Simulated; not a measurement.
# Ge3BiP: one candidate of a structure search, part 3 of 4

Where does this trial cell of Ge3BiP go when cell and atoms are let free, and does the end survive a random kick?

DFT PBE, scalar-relativistic, plane waves, PAW.

## (4) Relaxation on the finer mesh

The end of the coarse run is made exact in the group found at a tolerance of 0.06 Å and reduced to its primitive cell.

input.yaml

```yaml
crystal:
  lattice:
    - [4.3963701154, 0.0, 0.0]
    - [0.0, 4.3963701154, 0.0]
    - [0.0, 0.0, 6.5899779011]
  atoms:
    - { symbol: Ge, position: [0.5, 0.0, 0.250359127] }
    - { symbol: Ge, position: [0.0, 0.5, 0.250359127] }
    - { symbol: Ge, position: [0.0, 0.0, 0.6704818498] }
    - { symbol: Bi, position: [0.5, 0.5, 0.5843437333] }
    - { symbol: P, position: [0.0, 0.0, 0.0448561229] }
basis:
  ecutwfc: 420
kpoints:
  mp_grid: { grid: [8, 8, 6] }
hamiltonian:
  xc: pbe
scf:
  occupations: { method: gaussian, width: 0.1 }
output:
  forces: true
  stress: true
  eigenvalues: true
relax:
  adjacent_minimum: "off"
  f_tol: 0.01
  max_steps: 80
  cell: { stress_tol: 0.05 }
```

Command:

```bash
$ dft run input.yaml --threads 1 --pin off --max-ram 2560MiB --backend cpu --events-out ev --progress --plain --runs-dir out
```

The log of the run:

```text
Warning: RAYON_NUM_THREADS=1 ignored (pool sized by the plan → 1); use --threads N
Engine: dft, x86_64-unknown-linux-gnu
Pseudopotentials: kind: paw
Pseudopotential: Ge, paw, valence charge 14, recommended cutoff 420 eV (normal), Ge.paw
Pseudopotential: Bi, paw, valence charge 15, recommended cutoff 420 eV (normal), Bi.paw
Pseudopotential: P, paw, valence charge 5, recommended cutoff 420 eV (normal), P.paw
Functional definition: PBE
  parameter kappa = 0.804
  parameter beta = 0.06672455060314922
  exchange = pbe_x(kappa = kappa, mu = beta*pi^2/3)
  correlation = pbe_c(beta = beta)
Crystal: 5 atoms, lattice volume = 127.372 Å³
Basis set: ecut = 420 eV, 2511 PW (Γ), exchange–correlation on 60×60×90 points (8 copies of the dense FFT grid, shifted against one another)
Bands: 38, of which v1, the nominal top of the filled ones, is band 31 counted from 1 (30 counted from 0)
Symmetry: 8 space group operations
Space group: P4mm (ITA 99), of the structure as read, at distance tolerance 5.0e-5 Å
k-points: 60 of 384 (time reversal used)
Non-local potential: Ge, projectors of the file, l = 0: 2, l = 1: 2, l = 2: 3, l = 3: 1
Non-local potential: Bi, projectors of the file, l = 0: 2, l = 1: 2, l = 2: 2, l = 3: 2
Non-local potential: P, projectors of the file, l = 0: 2, l = 1: 2, l = 2: 2
PAW form: soft (Blöchl's): semilocal exchange-correlation on the pseudo side does not see the compensation charge
PAW one-centre angular grid: Ge, 590 points (default); XC on 64 Gauss nodes
PAW one-centre angular grid: Bi, 590 points (default); XC on 64 Gauss nodes
PAW one-centre angular grid: P, 110 points (default); XC on 64 Gauss nodes
Initial density: superposition of atomic densities (neutral atoms: chi_scale 0, normalization atom), corrected by the library's trained network
Initial wavefunctions: pseudopotential atomic-orbital guess
Functional: x = pbe(κ = 0.804, μ = 0.2195149727645171), c = pbe(β = 0.06672455060314922)
SCF iter   1: F=—  HF=-26035.544668 eV  |F-HF|=—  |Δ(HF+E_count)|=         —  Δρ=2.49e-3  dr2=3.17e-2  ethr=1.77e-3  ⟨swp⟩=6.8  Hψ=9433  notcnv=0
preconditioner: auto → LDOS  [metal: Δε(μ)=0.018 eV  Ē_g=20.064 eV  σ=0.100 eV  W_gap=0.10  n_scr=36 (ndim 8)  ℏωp=25.9 eV  f_vac=0.046  D(μ)=1.72/eV (n_scr^D=6)  β→1.0]
SCF iter   2: F=—  HF=-26035.539440 eV  |F-HF|=—  |Δ(HF+E_count)|=   5.23e-3  Δρ=1.41e-3  dr2=5.83e-3  ethr=5.11e-5  ⟨swp⟩=2.3  Hψ=4522  notcnv=0  defer=19
SCF iter   3: F=—  HF=-26035.537948 eV  |F-HF|=—  |Δ(HF+E_count)|=   1.49e-3  Δρ=3.27e-4  dr2=2.09e-4  ethr=9.41e-6  ⟨swp⟩=2.0  Hψ=4045  notcnv=0  defer=19
SCF iter   4: F=—  HF=-26035.537835 eV  |F-HF|=—  |Δ(HF+E_count)|=   1.13e-4  Δρ=8.53e-5  dr2=8.84e-6  ethr=3.37e-7  ⟨swp⟩=2.3  Hψ=4064  notcnv=0  defer=19
SCF iter   5: F=—  HF=-26035.537908 eV  |F-HF|=—  |Δ(HF+E_count)|=   7.26e-5  Δρ=2.88e-5  dr2=1.37e-6  ethr=1.43e-8  ⟨swp⟩=2.1  Hψ=4062  notcnv=0  defer=19
SCF iter   6: F=-26035.537908 eV  HF=-26035.537908 eV  |F-HF|=3.85e-8  |Δ(HF+E_count)|=   2.27e-8  Δρ=6.83e-6  dr2=4.63e-8  ethr=1.61e-10  ⟨swp⟩=9.4  Hψ=12059  notcnv=0
SCF 1 converged in 6 iterations: F = -26035.537908 eV  dr2 = 4.63e-8
relax step   1: F+E_penalty+E_count = -26035.53790775 eV  Δ(F+E_penalty+E_count) = +0.000e0 eV  max|allowed force component| = 1.417e-1 eV/Å  Δτ_max = 0.0000 Å  P = -0.073 GPa  Ω = 127.372 Å³  (6 SCF iters, dr2 threshold 1.00e-7 eV, accepted)
Crystal: 5 atoms, lattice volume = 127.783 Å³
Basis set: ecut = 420 eV, 2533 PW (Γ), exchange–correlation on 60×60×90 points (8 copies of the dense FFT grid, shifted against one another)
Initial density: handed on by an earlier stage of this run
Initial wavefunctions: those handed on with the density
iter 1 solved again at ethr=9.91e-7 eV; its pass at ethr=3.10e-3 eV (dr2=6.15e-4 eV) is discarded
SCF iter   1: F=—  HF=-26035.544442 eV  |F-HF|=—  |Δ(HF+E_count)|=         —  Δρ=6.71e-4  dr2=6.30e-4  ethr=9.91e-7  ⟨swp⟩=2.4  Hψ=12187  notcnv=0
preconditioner: auto → LDOS  [metal: Δε(μ)=0.030 eV  Ē_g=20.039 eV  σ=0.100 eV  W_gap=0.17  n_scr=36 (ndim 8)  ℏωp=25.9 eV  f_vac=0.041  D(μ)=1.78/eV (n_scr^D=6)  β→1.0]
SCF iter   2: F=—  HF=-26035.544441 eV  |F-HF|=—  |Δ(HF+E_count)|=   4.88e-7  Δρ=2.38e-4  dr2=2.12e-4  ethr=9.91e-7  ⟨swp⟩=2.0  Hψ=3276  notcnv=0
SCF iter   3: F=—  HF=-26035.544503 eV  |F-HF|=—  |Δ(HF+E_count)|=   6.19e-5  Δρ=9.45e-5  dr2=3.52e-5  ethr=3.42e-7  ⟨swp⟩=2.0  Hψ=3254  notcnv=0
SCF iter   4: F=—  HF=-26035.544496 eV  |F-HF|=—  |Δ(HF+E_count)|=   6.66e-6  Δρ=2.09e-5  dr2=1.28e-6  ethr=5.67e-8  ⟨swp⟩=2.0  Hψ=3281  notcnv=0
SCF iter   5: F=-26035.544496 eV  HF=-26035.544496 eV  |F-HF|=4.32e-8  |Δ(HF+E_count)|=   5.27e-8  Δρ=6.48e-6  dr2=8.78e-8  ethr=8.06e-10  ⟨swp⟩=7.9  Hψ=9228  notcnv=0
SCF 2 converged in 5 iterations: F = -26035.544496 eV  dr2 = 8.78e-8
relax step   2: F+E_penalty+E_count = -26035.54449621 eV  Δ(F+E_penalty+E_count) = -6.588e-3 eV  max|allowed force component| = 4.694e-2 eV/Å  Δτ_max = 0.0237 Å  P = -0.326 GPa  Ω = 127.783 Å³  energy of the carried Pulay correction = -6.678e-5 eV  (5 SCF iters, dr2 threshold 5.00e-7 eV, accepted)
Crystal: 5 atoms, lattice volume = 126.865 Å³
Basis set: ecut = 420 eV, 2517 PW (Γ), exchange–correlation on 60×60×90 points (8 copies of the dense FFT grid, shifted against one another)
iter 1 solved again at ethr=2.95e-7 eV; its pass at ethr=3.10e-3 eV (dr2=1.83e-4 eV) is discarded
SCF iter   1: F=—  HF=-26035.545774 eV  |F-HF|=—  |Δ(HF+E_count)|=         —  Δρ=2.34e-4  dr2=1.84e-4  ethr=2.95e-7  ⟨swp⟩=3.0  Hψ=11820  notcnv=0
preconditioner: auto → LDOS  [metal: Δε(μ)=0.006 eV  Ē_g=20.064 eV  σ=0.100 eV  W_gap=0.03  n_scr=36 (ndim 8)  ℏωp=26.0 eV  f_vac=0.039  D(μ)=1.75/eV (n_scr^D=6)  β→1.0]
SCF iter   2: F=—  HF=-26035.545850 eV  |F-HF|=—  |Δ(HF+E_count)|=   7.67e-5  Δρ=1.21e-4  dr2=6.18e-5  ethr=2.95e-7  ⟨swp⟩=2.0  Hψ=2899  notcnv=0
SCF iter   3: F=—  HF=-26035.545839 eV  |F-HF|=—  |Δ(HF+E_count)|=   1.14e-5  Δρ=3.78e-5  dr2=6.91e-6  ethr=9.97e-8  ⟨swp⟩=2.0  Hψ=3249  notcnv=0
SCF iter   4: F=-26035.545837 eV  HF=-26035.545837 eV  |F-HF|=6.56e-8  |Δ(HF+E_count)|=   1.44e-6  Δρ=7.88e-6  dr2=1.69e-7  ethr=7.64e-10  ⟨swp⟩=6.2  Hψ=11208  notcnv=0
SCF 3 converged in 4 iterations: F = -26035.545837 eV  dr2 = 1.69e-7
relax step   3: F+E_penalty+E_count = -26035.54583742 eV  Δ(F+E_penalty+E_count) = -1.341e-3 eV  max|allowed force component| = 1.119e-2 eV/Å  Δτ_max = 0.0052 Å  P = +0.028 GPa  Ω = 126.865 Å³  energy of the carried Pulay correction = +8.244e-5 eV  (4 SCF iters, dr2 threshold 4.74e-7 eV, accepted)
Crystal: 5 atoms, lattice volume = 126.924 Å³
iter 1 solved again at ethr=1.46e-8 eV; its pass at ethr=3.10e-3 eV (dr2=9.05e-6 eV) is discarded
SCF iter   1: F=—  HF=-26035.545818 eV  |F-HF|=—  |Δ(HF+E_count)|=         —  Δρ=7.01e-5  dr2=9.72e-6  ethr=1.46e-8  ⟨swp⟩=3.0  Hψ=11645  notcnv=0
preconditioner: auto → LDOS  [metal: Δε(μ)=0.007 eV  Ē_g=20.062 eV  σ=0.100 eV  W_gap=0.04  n_scr=36 (ndim 8)  ℏωp=26.0 eV  f_vac=0.040  D(μ)=1.74/eV (n_scr^D=6)  β→1.0]
SCF iter   2: F=—  HF=-26035.545915 eV  |F-HF|=—  |Δ(HF+E_count)|=   9.68e-5  Δρ=1.91e-5  dr2=1.14e-6  ethr=1.46e-8  ⟨swp⟩=2.0  Hψ=2903  notcnv=0
SCF iter   3: F=—  HF=-26035.545913 eV  |F-HF|=—  |Δ(HF+E_count)|=   1.85e-6  Δρ=9.09e-6  dr2=3.58e-7  ethr=1.84e-9  ⟨swp⟩=2.2  Hψ=3569  notcnv=0
SCF iter   4: F=—  HF=-26035.545913 eV  |F-HF|=—  |Δ(HF+E_count)|=   7.29e-8  Δρ=2.83e-6  dr2=2.91e-8  ethr=5.78e-10  ⟨swp⟩=2.7  Hψ=3436  notcnv=0
SCF iter   5: F=-26035.545913 eV  HF=-26035.545913 eV  |F-HF|=1.69e-9  |Δ(HF+E_count)|=   6.27e-9  Δρ=7.72e-7  dr2=2.06e-9  ethr=1.34e-11  ⟨swp⟩=6.2  Hψ=8815  notcnv=0
SCF 4 converged in 5 iterations: F = -26035.545913 eV  dr2 = 2.06e-9
relax step   4: F+E_penalty+E_count = -26035.54591261 eV  Δ(F+E_penalty+E_count) = -7.518e-5 eV  max|allowed force component| = 5.361e-3 eV/Å  Δτ_max = 0.0016 Å  P = +0.017 GPa  Ω = 126.924 Å³  energy of the carried Pulay correction = +7.288e-5 eV  (5 SCF iters, dr2 threshold 8.34e-9 eV, accepted)
Crystal: 5 atoms, lattice volume = 126.979 Å³
Basis set: ecut = 420 eV, 2493 PW (Γ), exchange–correlation on 60×60×90 points (8 copies of the dense FFT grid, shifted against one another)
iter 1 solved again at ethr=6.52e-8 eV; its pass at ethr=3.10e-3 eV (dr2=4.04e-5 eV) is discarded
SCF iter   1: F=—  HF=-26035.545877 eV  |F-HF|=—  |Δ(HF+E_count)|=         —  Δρ=1.45e-4  dr2=4.05e-5  ethr=6.52e-8  ⟨swp⟩=3.0  Hψ=11635  notcnv=0
preconditioner: auto → LDOS  [metal: Δε(μ)=0.009 eV  Ē_g=20.059 eV  σ=0.100 eV  W_gap=0.05  n_scr=36 (ndim 8)  ℏωp=25.9 eV  f_vac=0.040  D(μ)=1.72/eV (n_scr^D=6)  β→1.0]
SCF iter   2: F=—  HF=-26035.545973 eV  |F-HF|=—  |Δ(HF+E_count)|=   9.55e-5  Δρ=3.91e-5  dr2=4.79e-6  ethr=6.52e-8  ⟨swp⟩=2.0  Hψ=2894  notcnv=0
SCF iter   3: F=—  HF=-26035.545967 eV  |F-HF|=—  |Δ(HF+E_count)|=   5.30e-6  Δρ=1.90e-5  dr2=1.47e-6  ethr=7.72e-9  ⟨swp⟩=2.1  Hψ=3560  notcnv=0
SCF iter   4: F=—  HF=-26035.545967 eV  |F-HF|=—  |Δ(HF+E_count)|=   3.28e-7  Δρ=5.38e-6  dr2=1.10e-7  ethr=2.37e-9  ⟨swp⟩=2.0  Hψ=3545  notcnv=0
SCF iter   5: F=—  HF=-26035.545967 eV  |F-HF|=—  |Δ(HF+E_count)|=   2.34e-8  Δρ=1.55e-6  dr2=8.33e-9  ethr=1.77e-10  ⟨swp⟩=2.0  Hψ=3242  notcnv=0
SCF iter   6: F=—  HF=-26035.545967 eV  |F-HF|=—  |Δ(HF+E_count)|=   1.63e-9  Δρ=3.35e-7  dr2=2.38e-10  ethr=1.34e-11  ⟨swp⟩=2.0  Hψ=3552  notcnv=0
SCF iter   7: F=-26035.545967 eV  HF=-26035.545967 eV  |F-HF|=3.64e-12  |Δ(HF+E_count)|=  2.91e-11  Δρ=7.43e-8  dr2=9.04e-12  ethr=1.00e-12  ⟨swp⟩=7.0  Hψ=9876  notcnv=0
SCF 5 converged in 7 iterations: F = -26035.545967 eV  dr2 = 9.04e-12
relax step   5: F+E_penalty+E_count = -26035.54596705 eV  Δ(F+E_penalty+E_count) = -5.444e-5 eV  max|allowed force component| = 1.417e-3 eV/Å  Δτ_max = 0.0037 Å  P = +0.000 GPa  Ω = 126.979 Å³  energy of the carried Pulay correction = +6.377e-5 eV  (7 SCF iters, accepted)
Initial wavefunctions: pseudopotential atomic-orbital guess (no wavefunctions were taken with the density)
iter 1 solved again at ethr=2.07e-7 eV; its pass at ethr=3.10e-3 eV (dr2=1.28e-4 eV) is discarded
SCF iter   1: F=—  HF=-26035.543818 eV  |F-HF|=—  |Δ(HF+E_count)|=         —  Δρ=2.97e-4  dr2=2.74e-6  ethr=2.07e-7  ⟨swp⟩=4.4  Hψ=15689  notcnv=0
preconditioner: auto → LDOS  [metal: Δε(μ)=0.010 eV  Ē_g=20.060 eV  σ=0.100 eV  W_gap=0.05  n_scr=36 (ndim 8)  ℏωp=25.9 eV  f_vac=0.040  D(μ)=1.72/eV (n_scr^D=6)  β→1.0]
SCF iter   2: F=—  HF=-26035.545901 eV  |F-HF|=—  |Δ(HF+E_count)|=   2.08e-3  Δρ=9.18e-6  dr2=5.30e-7  ethr=4.41e-9  ⟨swp⟩=2.6  Hψ=3848  notcnv=0
SCF iter   3: F=—  HF=-26035.545901 eV  |F-HF|=—  |Δ(HF+E_count)|=   1.29e-7  Δρ=7.12e-6  dr2=1.37e-7  ethr=8.55e-10  ⟨swp⟩=2.4  Hψ=3759  notcnv=0
SCF iter   4: F=—  HF=-26035.545901 eV  |F-HF|=—  |Δ(HF+E_count)|=   8.22e-8  Δρ=2.04e-6  dr2=1.93e-8  ethr=2.21e-10  ⟨swp⟩=3.1  Hψ=4903  notcnv=0
SCF iter   5: F=—  HF=-26035.545901 eV  |F-HF|=—  |Δ(HF+E_count)|=   4.68e-9  Δρ=8.74e-7  dr2=3.24e-9  ethr=3.12e-11  ⟨swp⟩=2.0  Hψ=3285  notcnv=0
SCF iter   6: F=—  HF=-26035.545901 eV  |F-HF|=—  |Δ(HF+E_count)|=  2.18e-10  Δρ=1.93e-7  dr2=1.51e-10  ethr=5.22e-12  ⟨swp⟩=2.0  Hψ=2924  notcnv=0
SCF iter   7: F=-26035.545901 eV  HF=-26035.545901 eV  |F-HF|=7.28e-12  |Δ(HF+E_count)|=  7.28e-12  Δρ=3.91e-8  dr2=3.60e-12  ethr=1.00e-12  ⟨swp⟩=6.9  Hψ=9904  notcnv=0
SCF 6 converged in 7 iterations: F = -26035.545901 eV  dr2 = 3.60e-12
relax step   6: F+E_penalty+E_count = -26035.54590103 eV  Δ(F+E_penalty+E_count) = +6.601e-5 eV  max|allowed force component| = 1.438e-3 eV/Å  Δτ_max = 0.0000 Å  P = +0.000 GPa  Ω = 126.979 Å³  stress off target by 3.25e-3 GPa  SCF on the basis re-selected at this cell (its energy is not comparable with the rows above)  (7 SCF iters)
basis re-selected at this cell: Δ(F+E_penalty+E_count) = +6.601e-5 eV, ΔP = +0.000 GPa vs the last step (what re-selecting the basis moved, of the pressure what is left beyond the Pulay correction that the steps carried, after the strain that the cell walked since its last selection, with what the two solves' SCF thresholds leave and, on support functions, any second-order correction that the steps lacked; it is no measure of the basis error at this ecutwfc). This SCF's stress stands 3.25e-3 GPa from its target on what of the cell is left free (relax.cell.stress_tol is 5.00e-2 GPa) and its largest allowed force component is 1.44e-3 eV/Å (relax.f_tol is 1.00e-2 eV/Å): within both
SCF converged after 7 iterations
Free energy (F): -26035.545901 eV
Harris-Foulkes:  -26035.545901 eV  (|F-HF|=7.28e-12)
Internal energy: -26035.537293 eV  (E = F + TS)
E sigma→0 (E₀):  -26035.541597 eV
Entropy (-TS):   -0.008608 eV (-1.722 meV/atom)
Fermi energy:    8.445861 eV
--- Per-component energies (eV) ---
  E_band       = -576.194637
  E_kinetic    = 698.970627
  E_local      = -9373.441348  (includes V_loc(G=0)·N_el)
  E_nonlocal   = 1837.614036
  E_hartree    = 3932.309237
  E_xc         = -437.456716
  E_vxc        = -395.515770  (∫ρ·V_xc dr)
  E_paw        = -17278.961111  (= ΣΔE_a)
  E_vpaw       = -1208.441245  (= ΣTr[D̂ρ^β])
  E_aug_tail   = 0.000578  (compensation charges beyond the density's cutoff)
  E_ewald      = -5414.572596
  E_smearing   = -0.008608  (= −TS)
  E_closure    = 0.000000  (closes the sum)
  Σ components = -26035.545901   (vs F -26035.545901, Δ=0.00e0)
--- Forces (eV/Å), atoms counted from 1 ---
  atom   1  Ge    -0.00000000    -0.00000000    -0.00045806
  atom   2  Ge     0.00000000     0.00000000    -0.00045806
  atom   3  Ge     0.00000000    -0.00000000     0.00018634
  atom   4  Bi     0.00000000     0.00000000     0.00143791
  atom   5  P     -0.00000000     0.00000000    -0.00070804
  max |Σ_I F_I| component: 8.80e-8 eV/Å
--- Stress (GPa, compression-positive) ---
        0.002015       0.000000      -0.000000
        0.000000       0.002015       0.000000
       -0.000000       0.000000      -0.003253
  P = ⅓ Tr σ = 0.0003 GPa (0.003 kbar)
--- Band table (eV; the first three rows and the last of 60) ---
  k-point 0: bands = ["-16.5489", "-16.5360", "-16.5058", "-16.5058", "-16.5021", "-16.4868", "-16.4828", "-16.4828", "-16.4678", "-16.4550", "-16.2250", "-16.2035", "-16.2035", "-16.2035", "-16.1950", "-14.5929", "-14.5784", "-14.5784", "-14.5562", "-14.5423", "-4.7693", "-2.7200", "-0.3102", "2.3776", "2.7151", "3.9891", "3.9891", "6.5044", "6.8865", "6.8865", "6.9544", "9.0836", "9.0836", "9.2365", "10.8894", "12.1879", "12.3535", "12.3535"]
  k-point 1: bands = ["-16.5489", "-16.5360", "-16.5058", "-16.5058", "-16.5021", "-16.4868", "-16.4828", "-16.4828", "-16.4678", "-16.4550", "-16.2250", "-16.2035", "-16.2035", "-16.2035", "-16.1950", "-14.5929", "-14.5784", "-14.5784", "-14.5562", "-14.5423", "-4.7052", "-2.9385", "-0.0336", "2.3798", "2.6647", "4.0338", "4.0338", "6.0033", "6.6574", "6.6574", "7.6065", "9.1569", "9.3996", "9.3996", "10.0846", "12.2928", "12.2928", "12.8253"]
  k-point 2: bands = ["-16.5489", "-16.5360", "-16.5057", "-16.5057", "-16.5021", "-16.4868", "-16.4828", "-16.4828", "-16.4678", "-16.4550", "-16.2250", "-16.2035", "-16.2035", "-16.2035", "-16.1950", "-14.5929", "-14.5785", "-14.5785", "-14.5562", "-14.5423", "-4.5381", "-3.3485", "0.5084", "2.3843", "2.4959", "4.1353", "4.1353", "5.6457", "6.2773", "6.2773", "8.0899", "9.0148", "9.5191", "10.0088", "10.0088", "12.0272", "12.0272", "12.7987"]
  k-point 59: bands = ["-16.5231", "-16.5231", "-16.5156", "-16.5048", "-16.5048", "-16.5005", "-16.4861", "-16.4770", "-16.4665", "-16.4665", "-16.2244", "-16.2041", "-16.2041", "-16.2017", "-16.1915", "-14.5842", "-14.5842", "-14.5842", "-14.5584", "-14.5368", "-2.7497", "-2.2750", "-0.4101", "-0.4101", "0.3000", "3.6684", "3.6684", "4.2314", "5.5305", "8.0591", "8.1200", "8.1200", "9.9042", "10.9418", "10.9418", "12.7931", "13.2986", "14.0135"]
--- Relaxed structure (5 steps of the walk, 5 accepted, 1 SCFs on fresh bases) ---
  F+E_penalty+E_count = -26035.54590103 eV   max|allowed force component| = 1.438e-3 eV/Å   (the final SCF, on the basis selected at the relaxed cell)
  cell:  # Å, volume = 126.9794 Å³
    - [4.418100082287578, -4.922319341449365e-33, -9.175978201105392e-18]
    - [-4.922319341449365e-33, 4.418100082287578, -7.046910168314263e-33]
    - [-1.3754413750207674e-17, -1.0563028375967992e-32, 6.505224763988603]
  atoms:
    - { symbol: Ge, position: [0.49999999999999994, -1.4894473483884151e-33, 0.24711689664742906] }
    - { symbol: Ge, position: [-9.442388318520722e-19, 0.49999999999999994, 0.24711689664742906] }
    - { symbol: Ge, position: [1.1240494462125854e-19, -3.5045819962080334e-34, 0.6708678143578389] }
    - { symbol: Bi, position: [0.49999999999999994, 0.49999999999999994, 0.5873362019747486] }
    - { symbol: P, position: [9.045722954446082e-19, -1.0075673239098107e-33, 0.04796215037255447] }
```

It took 2 min on 1 thread of AMD EPYC 7B13 (Zen 3), shared host; peak memory 0.57 GiB.

The steps of the relaxation:

```
step  energy from step 1 (eV/cell)  largest force component (eV/Å)  pressure (GPa)  volume (Å³)
   1                        0.0000                          0.1417           -0.07       127.37
   2                       -0.0066                          0.0469           -0.33       127.78
   3                       -0.0079                          0.0112            0.03       126.86
   4                       -0.0080                          0.0054            0.02       126.92
   5                       -0.0081                          0.0014            0.00       126.98
   6                       -0.0080                          0.0014            0.00       126.98
```

Step 1 is the start. Step 6 repeats the geometry before it on a plane-wave basis chosen anew for that cell, so its energy need not be comparable with the rows above.

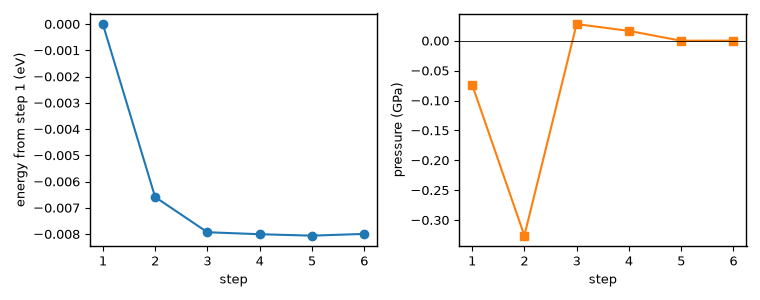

Energy and pressure along the relaxation.

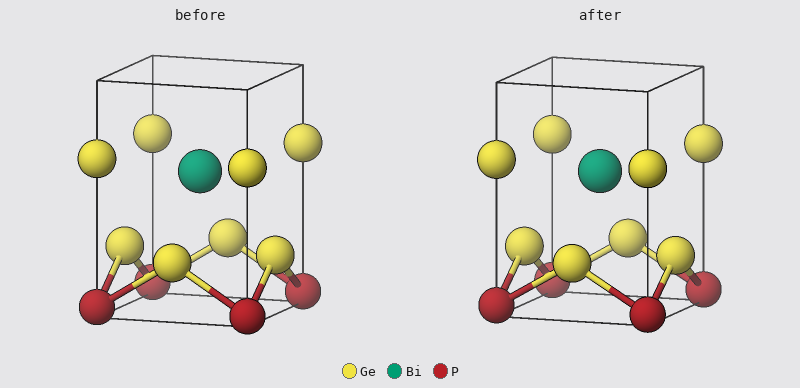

Before and after, at one scale.

|  | before | after | change |
| --- | --- | --- | --- |
| a (Å) | 4.396 | 4.418 | +0.5 % |
| b (Å) | 4.396 | 4.418 | +0.5 % |
| c (Å) | 6.590 | 6.505 | -1.3 % |
| volume (Å³/atom) | 25.47 | 25.40 | -0.3 % |
| shortest distance (Å) | 2.467 | 2.453 | -0.6 % |
| space group (0.01 Å) | P4mm | P4mm | same |

The run keeps the 8 symmetry operations of the start, so it could not have lowered the symmetry.

(Part 3 of 4 ends here.)
